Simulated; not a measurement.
# Se: from the listed structure to its properties

This session takes Se and sets out to relax cell and atoms, measure the bulk modulus from energies at several volumes and see whether it has a gap, which orbitals make up the states near it and how charge is shared.

Program: an electronic-structure code. Level of theory: DFT PBE, scalar-relativistic, plane waves, PAW. These are calculated values, not measurements.

## Step 1: The system as given

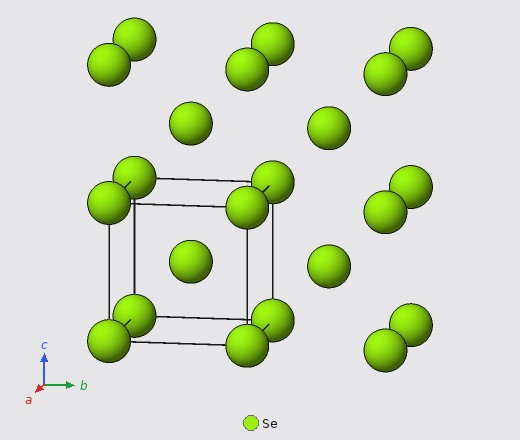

The starting structure, seen slightly off an axis (selenium green). 1×2×2 cells are drawn. Atoms on the faces are drawn again on the opposite ones. The cell drawn here is the conventional one.

As a file:

```cif
data_structure
_symmetry_space_group_name_H-M 'P 1'
_symmetry_Int_Tables_number 1
_cell_length_a 2.9505
_cell_length_b 2.9505
_cell_length_c 2.9505
_cell_angle_alpha 109.471
_cell_angle_beta 109.471
_cell_angle_gamma 109.471
_cell_volume 19.77
loop_
_atom_site_label
_atom_site_type_symbol
_atom_site_fract_x
_atom_site_fract_y
_atom_site_fract_z
_atom_site_occupancy
Se1 Se 0.00000 0.00000 0.00000 1
```

Source of the structure: the Materials Project (structure only).

## Step 2: A first look at the start

The input, input.yaml:

```yaml
crystal:
  lattice:
    - [-1.7034486149, 1.7034486149, 1.7034486149]
    - [1.7034486149, -1.7034486149, 1.7034486149]
    - [1.7034486149, 1.7034486149, -1.7034486149]
  atoms:
    - { symbol: Se, position: [0.0, 0.0, 0.0] }
basis:
  ecutwfc: 420
kpoints:
  mp_grid: { grid: [8, 8, 8] }
hamiltonian:
  xc: pbe
scf:
  occupations: { method: gaussian, width: 0.1 }
output:
  forces: true
  stress: true
  eigenvalues: true
```

Launch:

```bash
dft run input.yaml --threads 1 --pin off --max-ram 2560MiB --backend cpu --events-out ev --progress --plain --runs-dir out
```

Standard output (excerpt; [...] marks lines left out):

```text
[...]
SCF converged after 6 iterations
Free energy (F): -5468.528886 eV
[...]
E sigma→0 (E₀):  -5468.525374 eV
Entropy (-TS):   -0.007023 eV (-7.023 meV/atom)
Fermi energy:    11.457386 eV
[...]
--- Forces (eV/Å), atoms counted from 1 ---
  atom   1  Se     0.00000000     0.00000000    -0.00000000
[...]
--- Stress (GPa, compression-positive) ---
        1.683519       0.000000      -0.000000
       -0.000000       1.683519      -0.000000
       -0.000000       0.000000       1.683519
  P = ⅓ Tr σ = 1.6835 GPa (16.835 kbar)
--- Band table (eV; the first three rows and the last of 29) ---
  k-point 0: bands = ["-36.8161", "-36.8161", "-36.8161", "-36.8073", "-36.8073", "-4.7085", "14.7656", "14.7656", "14.7656", "23.1745", "24.2343", "24.2343"]
[...]
```

Wall time 0.5 s (1 thread of INTEL XEON PLATINUM 8581C at 2.10GHz (Emerald Rapids), shared host); peak memory 0.32 GiB.

Read-out: pressure 1.7 GPa, largest force 0.00 eV/Å, gap on this mesh none (metal). By this gap the next run takes a mesh of 18×18×18.

## Step 3: Full relaxation

Changes to input.yaml since step 2:

```diff
@@ -10,3 +10,3 @@
 kpoints:
-  mp_grid: { grid: [8, 8, 8] }
+  mp_grid: { grid: [18, 18, 18] }
 hamiltonian:
@@ -19 +19,10 @@
   eigenvalues: true
+  write_density: true
+  write_potential: true
+  elf: true
+  volumetric_format: npy
+relax:
+  adjacent_minimum: "off"
+  f_tol: 0.005
+  max_steps: 80
+  cell: { stress_tol: 0.05 }
```

Launch:

```bash
dft run input.yaml --threads 1 --pin off --max-ram 2560MiB --backend cpu --events-out ev --progress --plain --runs-dir out
```

Standard output:

```text
Warning: RAYON_NUM_THREADS=1 ignored (pool sized by the plan → 1); use --threads N
Engine: dft, x86_64-unknown-linux-gnu
Pseudopotentials: kind: paw
Pseudopotential: Se, paw, valence charge 16, recommended cutoff 420 eV (normal), Se.paw
Functional definition: PBE
  parameter kappa = 0.804
  parameter beta = 0.06672455060314922
  exchange = pbe_x(kappa = kappa, mu = beta*pi^2/3)
  correlation = pbe_c(beta = beta)
Crystal: 1 atoms, lattice volume = 19.772 Å³
Basis set: ecut = 420 eV, 381 PW (Γ), exchange–correlation on 40×40×40 points (8 copies of the dense FFT grid, shifted against one another)
Bands: 12, of which v1, the nominal top of the filled ones, is band 8 counted from 1 (7 counted from 0)
Symmetry: 48 space group operations
Space group: Im-3m (ITA 229), of the structure as read, at distance tolerance 2.7e-5 Å
k-points: 195 of 5832
Non-local potential: Se, projectors of the file, l = 0: 2, l = 1: 2, l = 2: 3, l = 3: 1
PAW form: soft (Blöchl's): semilocal exchange-correlation on the pseudo side does not see the compensation charge
PAW one-centre angular grid: Se, 590 points (default); XC on 64 Gauss nodes
Initial density: superposition of atomic densities (neutral atoms: chi_scale 0, normalization atom), corrected by the library's trained network
Initial wavefunctions: pseudopotential atomic-orbital guess
Functional: x = pbe(κ = 0.804, μ = 0.2195149727645171), c = pbe(β = 0.06672455060314922)
SCF iter   1: F=—  HF=-5468.491916 eV  |F-HF|=—  |Δ(HF+E_count)|=         —  Δρ=1.31e-3  dr2=1.02e-4  ethr=1.77e-3  ⟨swp⟩=5.2  Hψ=13826  notcnv=0
preconditioner: auto → Kerker (q_TF=auto, 2.634 Å⁻¹)  [metal: Δε(μ)=0.020 eV  Ē_g=15.161 eV  σ=0.100 eV  W_gap=0.11  n_scr=12 (ndim 8)  ℏωp=20.5 eV  f_vac=0.000  D(μ)=0.61/eV (n_scr^D=0)]
SCF iter   2: F=—  HF=-5468.492093 eV  |F-HF|=—  |Δ(HF+E_count)|=   1.77e-4  Δρ=7.70e-4  dr2=3.14e-5  ethr=6.37e-7  ⟨swp⟩=2.6  Hψ=5429  notcnv=0
SCF iter   3: F=—  HF=-5468.492209 eV  |F-HF|=—  |Δ(HF+E_count)|=   1.16e-4  Δρ=2.04e-4  dr2=3.39e-6  ethr=1.96e-7  ⟨swp⟩=2.0  Hψ=3871  notcnv=0
SCF iter   4: F=—  HF=-5468.492210 eV  |F-HF|=—  |Δ(HF+E_count)|=   1.27e-6  Δρ=6.75e-5  dr2=4.29e-7  ethr=2.12e-8  ⟨swp⟩=2.0  Hψ=3867  notcnv=0
iter 5 did not close the SCF: its close was put off for the readings that it lacked (scf_convergence_deferred on its scf_iter line)
SCF iter   5: F=-5468.492211 eV  HF=-5468.492211 eV  |F-HF|=6.30e-9  |Δ(HF+E_count)|=   1.50e-7  Δρ=1.97e-5  dr2=4.36e-8  ethr=2.68e-9  ⟨swp⟩=2.0  Hψ=3867  notcnv=0
SCF iter   6: F=-5468.492211 eV  HF=-5468.492211 eV  |F-HF|=4.56e-9  |Δ(HF+E_count)|=   1.11e-8  Δρ=5.21e-6  dr2=5.75e-9  ethr=2.73e-10  ⟨swp⟩=5.1  Hψ=11710  notcnv=0
SCF 1 converged in 6 iterations: F = -5468.492211 eV  dr2 = 5.75e-9
relax step   1: F+E_penalty+E_count = -5468.49221060 eV  Δ(F+E_penalty+E_count) = +0.000e0 eV  max|allowed force component| = 0.000e0 eV/Å  Δτ_max = 0.0000 Å  P = +2.158 GPa  Ω = 19.772 Å³  (6 SCF iters, dr2 threshold 1.00e-7 eV, accepted)
Crystal: 1 atoms, lattice volume = 20.637 Å³
Initial density: handed on by an earlier stage of this run
Initial wavefunctions: those handed on with the density
iter 1 solved again at ethr=7.09e-7 eV; its pass at ethr=3.10e-3 eV (dr2=1.13e-4 eV) is discarded
SCF iter   1: F=—  HF=-5468.494993 eV  |F-HF|=—  |Δ(HF+E_count)|=         —  Δρ=7.42e-4  dr2=1.13e-4  ethr=7.09e-7  ⟨swp⟩=2.2  Hψ=18167  notcnv=0
preconditioner: auto → Kerker (q_TF=auto, 2.615 Å⁻¹)  [metal: Δε(μ)=0.015 eV  Ē_g=14.882 eV  σ=0.100 eV  W_gap=0.09  n_scr=12 (ndim 8)  ℏωp=20.0 eV  f_vac=0.000  D(μ)=0.65/eV (n_scr^D=0)]
SCF iter   2: F=—  HF=-5468.494992 eV  |F-HF|=—  |Δ(HF+E_count)|=   1.22e-6  Δρ=4.88e-4  dr2=4.97e-5  ethr=7.06e-7  ⟨swp⟩=2.0  Hψ=3886  notcnv=0
SCF iter   3: F=—  HF=-5468.494994 eV  |F-HF|=—  |Δ(HF+E_count)|=   2.31e-6  Δρ=1.78e-4  dr2=7.61e-6  ethr=3.10e-7  ⟨swp⟩=1.0  Hψ=2344  notcnv=0
SCF iter   4: F=—  HF=-5468.494994 eV  |F-HF|=—  |Δ(HF+E_count)|=   3.71e-7  Δρ=4.47e-5  dr2=1.93e-7  ethr=4.76e-8  ⟨swp⟩=2.4  Hψ=3786  notcnv=0
SCF iter   5: F=-5468.494994 eV  HF=-5468.494994 eV  |F-HF|=1.36e-9  |Δ(HF+E_count)|=   2.91e-7  Δρ=4.02e-6  dr2=2.22e-9  ethr=6.25e-10  ⟨swp⟩=9.2  Hψ=17217  notcnv=0
SCF 2 converged in 5 iterations: F = -5468.494994 eV  dr2 = 2.22e-9
  Residual-converged pass: ⟨swp⟩=1.0  Hψ=3125  notcnv=0  max |occ|·‖R‖ = 7.1e-9 eV (tolerance 1.0e-8 eV)  dr2=2.22e-9  dr2_onsite=2.83e-9  max |Δocc| = 7.9e-11
relax step   2: F+E_penalty+E_count = -5468.49499394 eV  Δ(F+E_penalty+E_count) = -2.783e-3 eV  max|allowed force component| = 0.000e0 eV/Å  Δτ_max = 0.0000 Å  P = -0.983 GPa  Ω = 20.637 Å³  energy of the carried Pulay correction = -5.866e-5 eV  (5 SCF iters, dr2 threshold 1.00e-7 eV, accepted)
Crystal: 1 atoms, lattice volume = 20.359 Å³
iter 1 solved again at ethr=6.87e-8 eV; its pass at ethr=3.10e-3 eV (dr2=1.10e-5 eV) is discarded
SCF iter   1: F=—  HF=-5468.495926 eV  |F-HF|=—  |Δ(HF+E_count)|=         —  Δρ=2.28e-4  dr2=1.04e-5  ethr=6.87e-8  ⟨swp⟩=2.8  Hψ=17710  notcnv=0
preconditioner: auto → Kerker (q_TF=auto, 2.621 Å⁻¹)  [metal: Δε(μ)=0.030 eV  Ē_g=14.971 eV  σ=0.100 eV  W_gap=0.17  n_scr=12 (ndim 8)  ℏωp=20.2 eV  f_vac=0.000  D(μ)=0.65/eV (n_scr^D=0)]
SCF iter   2: F=—  HF=-5468.495920 eV  |F-HF|=—  |Δ(HF+E_count)|=   5.81e-6  Δρ=1.49e-4  dr2=4.52e-6  ethr=6.48e-8  ⟨swp⟩=2.0  Hψ=3885  notcnv=0
SCF iter   3: F=—  HF=-5468.495921 eV  |F-HF|=—  |Δ(HF+E_count)|=   5.43e-7  Δρ=5.37e-5  dr2=6.76e-7  ethr=2.82e-8  ⟨swp⟩=1.0  Hψ=2344  notcnv=0
SCF iter   4: F=-5468.495921 eV  HF=-5468.495921 eV  |F-HF|=2.30e-8  |Δ(HF+E_count)|=   6.11e-8  Δρ=1.36e-5  dr2=1.81e-8  ethr=6.25e-10  ⟨swp⟩=5.3  Hψ=13292  notcnv=0
SCF 3 converged in 4 iterations: F = -5468.495921 eV  dr2 = 1.81e-8
relax step   3: F+E_penalty+E_count = -5468.49592055 eV  Δ(F+E_penalty+E_count) = -9.266e-4 eV  max|allowed force component| = 0.000e0 eV/Å  Δτ_max = 0.0000 Å  P = -0.050 GPa  Ω = 20.359 Å³  energy of the carried Pulay correction = -4.022e-5 eV  (4 SCF iters, dr2 threshold 1.00e-7 eV, accepted)
Crystal: 1 atoms, lattice volume = 20.344 Å³
iter 1 solved again at ethr=4.77e-10 eV; its pass at ethr=3.10e-3 eV (dr2=7.64e-8 eV) is discarded
SCF iter   1: F=—  HF=-5468.495929 eV  |F-HF|=—  |Δ(HF+E_count)|=         —  Δρ=1.97e-5  dr2=7.79e-8  ethr=4.77e-10  ⟨swp⟩=2.3  Hψ=16915  notcnv=0
preconditioner: auto → Kerker (q_TF=auto, 2.621 Å⁻¹)  [metal: Δε(μ)=0.030 eV  Ē_g=14.975 eV  σ=0.100 eV  W_gap=0.17  n_scr=12 (ndim 8)  ℏωp=20.2 eV  f_vac=0.000  D(μ)=0.64/eV (n_scr^D=0)]
SCF iter   2: F=—  HF=-5468.495924 eV  |F-HF|=—  |Δ(HF+E_count)|=   5.57e-6  Δρ=1.36e-5  dr2=3.63e-8  ethr=4.77e-10  ⟨swp⟩=2.0  Hψ=3542  notcnv=0
SCF iter   3: F=-5468.495924 eV  HF=-5468.495924 eV  |F-HF|=7.30e-10  |Δ(HF+E_count)|=   1.44e-8  Δρ=4.57e-6  dr2=4.58e-9  ethr=3.94e-11  ⟨swp⟩=4.6  Hψ=11973  notcnv=0
SCF 4 converged in 3 iterations: F = -5468.495924 eV  dr2 = 4.58e-9
relax step   4: F+E_penalty+E_count = -5468.49592375 eV  Δ(F+E_penalty+E_count) = -3.194e-6 eV  max|allowed force component| = 0.000e0 eV/Å  Δτ_max = 0.0000 Å  P = -0.001 GPa  Ω = 20.344 Å³  energy of the carried Pulay correction = -3.928e-5 eV  (3 SCF iters, dr2 threshold 6.30e-9 eV, accepted)
Initial wavefunctions: pseudopotential atomic-orbital guess (no wavefunctions were taken with the density)
iter 1 solved again at ethr=1.11e-7 eV; its pass at ethr=3.10e-3 eV (dr2=1.77e-5 eV) is discarded
SCF iter   1: F=—  HF=-5468.495192 eV  |F-HF|=—  |Δ(HF+E_count)|=         —  Δρ=7.61e-4  dr2=2.50e-6  ethr=1.11e-7  ⟨swp⟩=2.3  Hψ=19323  notcnv=0
SCF iter   2: F=—  HF=-5468.495769 eV  |F-HF|=—  |Δ(HF+E_count)|=   5.77e-4  Δρ=3.86e-4  dr2=6.34e-7  ethr=1.56e-8  ⟨swp⟩=1.8  Hψ=2558  notcnv=0
SCF iter   3: F=—  HF=-5468.495961 eV  |F-HF|=—  |Δ(HF+E_count)|=   1.92e-4  Δρ=3.88e-6  dr2=2.18e-10  ethr=3.96e-9  ⟨swp⟩=1.9  Hψ=2618  notcnv=0
SCF iter   4: F=—  HF=-5468.495961 eV  |F-HF|=—  |Δ(HF+E_count)|=   1.78e-8  Δρ=3.64e-7  dr2=1.13e-11  ethr=1.00e-12  ⟨swp⟩=5.4  Hψ=9584  notcnv=0
SCF iter   5: F=-5468.495961 eV  HF=-5468.495961 eV  |F-HF|=5.46e-12  |Δ(HF+E_count)|=  2.73e-12  Δρ=2.17e-7  dr2=4.68e-12  ethr=1.00e-12  ⟨swp⟩=4.8  Hψ=8435  notcnv=0
SCF 5 converged in 5 iterations: F = -5468.495961 eV  dr2 = 4.68e-12
relax step   5: F+E_penalty+E_count = -5468.49596084 eV  Δ(F+E_penalty+E_count) = -3.710e-5 eV  max|allowed force component| = 0.000e0 eV/Å  Δτ_max = 0.0000 Å  P = -0.003 GPa  Ω = 20.344 Å³  stress off target by 3.26e-3 GPa  SCF on the basis re-selected at this cell (its energy is not comparable with the rows above)  (5 SCF iters)
basis re-selected at this cell: Δ(F+E_penalty+E_count) = -3.710e-5 eV, ΔP = -0.002 GPa vs the last step (what re-selecting the basis moved, of the pressure what is left beyond the Pulay correction that the steps carried, after the strain that the cell walked since its last selection, with what the two solves' SCF thresholds leave and, on support functions, any second-order correction that the steps lacked; it is no measure of the basis error at this ecutwfc). This SCF's stress stands 3.26e-3 GPa from its target on what of the cell is left free (relax.cell.stress_tol is 5.00e-2 GPa) and its largest allowed force component is 0.00e0 eV/Å (relax.f_tol is 5.00e-3 eV/Å): within both
SCF converged after 5 iterations
Free energy (F): -5468.495961 eV
Harris-Foulkes:  -5468.495961 eV  (|F-HF|=5.46e-12)
Internal energy: -5468.492737 eV  (E = F + TS)
E sigma→0 (E₀):  -5468.494349 eV
Entropy (-TS):   -0.003224 eV (-3.224 meV/atom)
Fermi energy:    11.201244 eV
--- Per-component energies (eV) ---
  E_band       = -344.130510
  E_kinetic    = 116.545183
  E_local      = -2063.966707  (includes V_loc(G=0)·N_el)
  E_nonlocal   = -593.938558
  E_hartree    = 1038.870335
  E_xc         = -103.406515
  E_vxc        = -97.163142  (∫ρ·V_xc dr)
  E_paw        = -1912.394631  (= ΣΔE_a)
  E_vpaw       = 216.652753  (= ΣTr[D̂ρ^β])
  E_aug_tail   = -0.000593  (compensation charges beyond the density's cutoff)
  E_ewald      = -1950.201253
  E_smearing   = -0.003224  (= −TS)
  E_closure    = -0.000000  (closes the sum)
  Σ components = -5468.495961   (vs F -5468.495961, Δ=0.00e0)
--- Forces (eV/Å), atoms counted from 1 ---
  atom   1  Se     0.00000000    -0.00000000     0.00000000
  max |Σ_I F_I| component: 1.77e-30 eV/Å
--- Stress (GPa, compression-positive) ---
       -0.003264      -0.000000      -0.000000
       -0.000000      -0.003264       0.000000
       -0.000000      -0.000000      -0.003264
  P = ⅓ Tr σ = -0.0033 GPa (-0.033 kbar)
--- Band table (eV; the first three rows and the last of 195) ---
  k-point 0: bands = ["-37.2793", "-37.2793", "-37.2793", "-37.2717", "-37.2717", "-4.9627", "14.1051", "14.1051", "14.1051", "22.2759", "23.6492", "23.6492"]
  k-point 1: bands = ["-37.2794", "-37.2791", "-37.2788", "-37.2718", "-37.2718", "-4.8980", "13.6861", "13.9681", "14.0812", "22.5365", "23.3524", "23.5633"]
  k-point 2: bands = ["-37.2796", "-37.2786", "-37.2774", "-37.2721", "-37.2719", "-4.7051", "12.6246", "13.6051", "14.0116", "22.3021", "22.6864", "23.9885"]
  k-point 194: bands = ["-37.2803", "-37.2803", "-37.2642", "-37.2642", "-37.2642", "0.7876", "7.9328", "7.9328", "7.9328", "15.2653", "15.2653", "34.1967"]
--- Relaxed structure (4 steps of the walk, 4 accepted, 1 SCFs on fresh bases) ---
  F+E_penalty+E_count = -5468.49596084 eV   max|allowed force component| = 0.000e0 eV/Å   (the final SCF, on the basis selected at the relaxed cell)
  cell:  # Å, volume = 20.3445 Å³
    - [-1.719737883718493, 1.719737883718493, 1.719737883718493]
    - [1.719737883718493, -1.719737883718493, 1.719737883718493]
    - [1.719737883718493, 1.719737883718493, -1.719737883718493]
  atoms:
    - { symbol: Se, position: [0.0, 0.0, 0.0] }
```

Run time: 9.6 s. Hardware: 1 thread of INTEL XEON PLATINUM 8581C at 2.10GHz (Emerald Rapids), shared host; peak memory 0.41 GiB.

Step by step:

| step | energy from step 1 (eV/cell) | largest force component (eV/Å) | pressure (GPa) | volume (Å³) |
| --- | --- | --- | --- | --- |
| 1 | 0.0000 | 0.0000 | 2.16 | 19.77 |
| 2 | -0.0028 | 0.0000 | -0.98 | 20.64 |
| 3 | -0.0037 | 0.0000 | -0.05 | 20.36 |
| 4 | -0.0037 | 0.0000 | 0.00 | 20.34 |
| 5 | -0.0037 | 0.0000 | 0.00 | 20.34 |

Step 1 is the start. Step 5 repeats the geometry before it on a plane-wave basis chosen anew for that cell, so its energy need not be comparable with the rows above.

Lengths and angles in the start's conventional setting:

|  | before | after | change |
| --- | --- | --- | --- |
| a (Å) | 3.407 | 3.439 | +1.0 % |
| b (Å) | 3.407 | 3.439 | +1.0 % |
| c (Å) | 3.407 | 3.439 | +1.0 % |
| volume (Å³/atom) | 19.77 | 20.34 | +2.9 % |
| shortest distance (Å) | 2.950 | 2.979 | +1.0 % |
| space group (0.01 Å) | Im-3m | Im-3m | same |

The run keeps the 48 symmetry operations of the start, so it could not have lowered the symmetry.

The maps below are laid out on this run's own conventional cell (a, b, c = 3.439, 3.439, 3.439 Å).

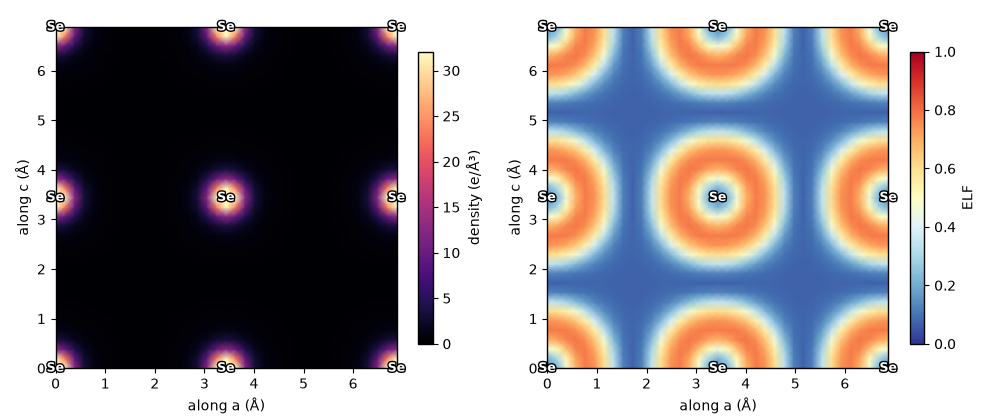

Density (left) and ELF (right) in a lattice plane of the grid's cell (edges 3.44 and 3.44 Å, at 0.000 of the third edge), which holds Se. Only atoms in the plane are labelled; the density scale stops at 32.09 e/Å³. Both are smooth fields of the valence electrons: close to the nuclei they are not physical.

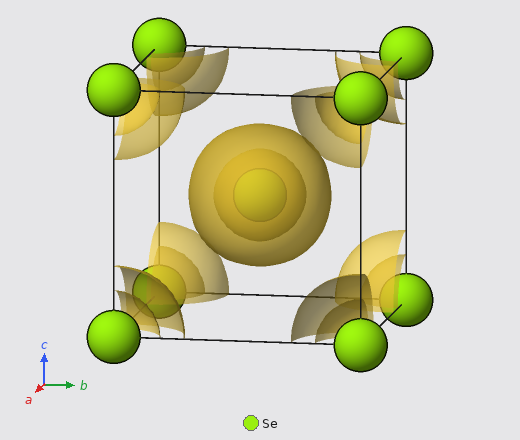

Surface of ELF = 0.73, drawn in one cell.

Maxima of ELF outside the ion cores: 0.79 in the shell around Se, 0.8 Å from Se.

## Step 4: Volume × 0.97

The input, input.yaml:

```yaml
crystal:
  lattice:
    - [-1.7023656062, 1.7023656062, 1.7023656062]
    - [1.7023656062, -1.7023656062, 1.7023656062]
    - [1.7023656062, 1.7023656062, -1.7023656062]
  atoms:
    - { symbol: Se, position: [0.0, 0.0, 0.0] }
basis:
  ecutwfc: 420
kpoints:
  mp_grid: { grid: [18, 18, 18] }
hamiltonian:
  xc: pbe
scf:
  occupations: { method: gaussian, width: 0.1 }
output:
  forces: true
  stress: true
  eigenvalues: true
```

Launch:

```bash
dft run input.yaml --threads 1 --pin off --max-ram 2560MiB --backend cpu --events-out ev --progress --plain --runs-dir out
```

Standard output (excerpt; [...] marks lines left out):

```text
Warning: RAYON_NUM_THREADS=1 ignored (pool sized by the plan → 1); use --threads N
[...]
Pseudopotentials: kind: paw
Pseudopotential: Se, paw, valence charge 16, recommended cutoff 420 eV (normal), Se.paw
Functional definition: PBE
[...]
Crystal: 1 atoms, lattice volume = 19.734 Å³
Basis set: ecut = 420 eV, 381 PW (Γ), exchange–correlation on 40×40×40 points (8 copies of the dense FFT grid, shifted against one another)
[...]
--- Forces (eV/Å), atoms counted from 1 ---
  atom   1  Se     0.00000000    -0.00000000     0.00000000
[...]
--- Stress (GPa, compression-positive) ---
        2.313434       0.000000      -0.000000
       -0.000000       2.313434      -0.000000
       -0.000000      -0.000000       2.313434
  P = ⅓ Tr σ = 2.3134 GPa (23.134 kbar)
--- Band table (eV; the first three rows and the last of 195) ---
  k-point 0: bands = ["-36.7724", "-36.7724", "-36.7724", "-36.7636", "-36.7636", "-4.6874", "14.8150", "14.8150", "14.8150", "23.2408", "24.2759", "24.2759"]
[...]
```

It took 1.8 s on 1 thread of INTEL XEON PLATINUM 8581C at 2.10GHz (Emerald Rapids), shared host; peak memory 0.38 GiB.

## Step 5: The cell scaled to 1.03 of its volume

The input, input.yaml:

```yaml
crystal:
  lattice:
    - [-1.7367660989, 1.7367660989, 1.7367660989]
    - [1.7367660989, -1.7367660989, 1.7367660989]
    - [1.7367660989, 1.7367660989, -1.7367660989]
  atoms:
    - { symbol: Se, position: [0.0, 0.0, 0.0] }
basis:
  ecutwfc: 420
kpoints:
  mp_grid: { grid: [18, 18, 18] }
hamiltonian:
  xc: pbe
scf:
  occupations: { method: gaussian, width: 0.1 }
output:
  forces: true
  stress: true
  eigenvalues: true
```

Launch:

```bash
dft run input.yaml --threads 1 --pin off --max-ram 2560MiB --backend cpu --events-out ev --progress --plain --runs-dir out
```

Standard output (excerpt; [...] marks lines left out):

```text
Warning: RAYON_NUM_THREADS=1 ignored (pool sized by the plan → 1); use --threads N
[...]
Pseudopotentials: kind: paw
Pseudopotential: Se, paw, valence charge 16, recommended cutoff 420 eV (normal), Se.paw
Functional definition: PBE
[...]
Crystal: 1 atoms, lattice volume = 20.955 Å³
Basis set: ecut = 420 eV, 381 PW (Γ), exchange–correlation on 48×48×48 points (8 copies of the dense FFT grid, shifted against one another)
[...]
--- Forces (eV/Å), atoms counted from 1 ---
  atom   1  Se     0.00000000    -0.00000000    -0.00000000
[...]
--- Stress (GPa, compression-positive) ---
       -1.969827       0.000000      -0.000000
        0.000000      -1.969827       0.000000
       -0.000000      -0.000000      -1.969827
  P = ⅓ Tr σ = -1.9698 GPa (-19.698 kbar)
--- Band table (eV; the first three rows and the last of 195) ---
  k-point 0: bands = ["-37.7592", "-37.7592", "-37.7592", "-37.7527", "-37.7527", "-5.2260", "13.4366", "13.4366", "13.4366", "21.3712", "23.0570", "23.0570"]
[...]
```

It took 1.9 s on 1 thread of INTEL XEON PLATINUM 8581C at 2.10GHz (Emerald Rapids), shared host; peak memory 0.39 GiB.

## Step 6: The cell scaled to 0.94 of its volume

The input, input.yaml:

```yaml
crystal:
  lattice:
    - [-1.6846313415, 1.6846313415, 1.6846313415]
    - [1.6846313415, -1.6846313415, 1.6846313415]
    - [1.6846313415, 1.6846313415, -1.6846313415]
  atoms:
    - { symbol: Se, position: [0.0, 0.0, 0.0] }
basis:
  ecutwfc: 420
kpoints:
  mp_grid: { grid: [18, 18, 18] }
hamiltonian:
  xc: pbe
scf:
  occupations: { method: gaussian, width: 0.1 }
output:
  forces: true
  stress: true
  eigenvalues: true
```

Launch:

```bash
dft run input.yaml --threads 1 --pin off --max-ram 2560MiB --backend cpu --events-out ev --progress --plain --runs-dir out
```

Standard output (excerpt; [...] marks lines left out):

```text
[...]
SCF converged after 6 iterations
Free energy (F): -5468.477751 eV
[...]
E sigma→0 (E₀):  -5468.476426 eV
Entropy (-TS):   -0.002650 eV (-2.650 meV/atom)
Fermi energy:    12.337541 eV
[...]
--- Forces (eV/Å), atoms counted from 1 ---
  atom   1  Se     0.00000000    -0.00000000     0.00000000
[...]
--- Stress (GPa, compression-positive) ---
        5.087441      -0.000000       0.000000
        0.000000       5.087441      -0.000000
       -0.000000       0.000000       5.087441
  P = ⅓ Tr σ = 5.0874 GPa (50.874 kbar)
--- Band table (eV; the first three rows and the last of 195) ---
  k-point 0: bands = ["-36.2341", "-36.2341", "-36.2341", "-36.2238", "-36.2238", "-4.3983", "15.5709", "15.5709", "15.5709", "24.2719", "24.9408", "24.9408"]
[...]
```

Run time: 1.6 s. Hardware: 1 thread of INTEL XEON PLATINUM 8581C at 2.10GHz (Emerald Rapids), shared host; peak memory 0.39 GiB.

(Part 1 of 3 ends here.)
